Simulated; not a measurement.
# How the atoms of GaP vibrate

GaP, trigonal, space group R3̄m (No. 166). The arrows show how the atoms move in three of the vibrations at the zone centre; half a period later all arrows turn round. Modes computed with LDA by linear response, at the computed lattice constants.

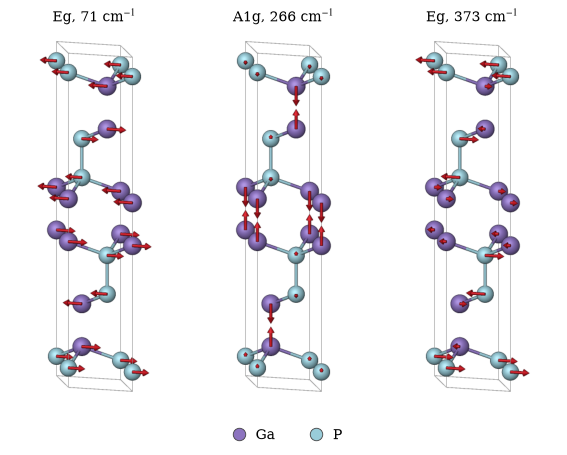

- The Eg mode at 71 cm⁻¹ is twofold, so the motion can also point elsewhere; in it Ga has 74 % of the kinetic energy. It absorbs no infrared light.
- The A1g mode at 266 cm⁻¹: Ga has 98 % of the kinetic energy. It absorbs no infrared light.
- The Eg mode at 373 cm⁻¹ is twofold, so the motion can also point elsewhere; in it P has 74 % of the kinetic energy. It absorbs no infrared light.

GaP normally takes another structure (F4̄3m).

The run (DFPT phonons, LDA, GaP, 4 atoms, k-mesh 9×9×9, cutoff 420 eV) took 2.4 min on 2 threads of Intel Xeon 6975P-C (Granite Rapids), shared host.
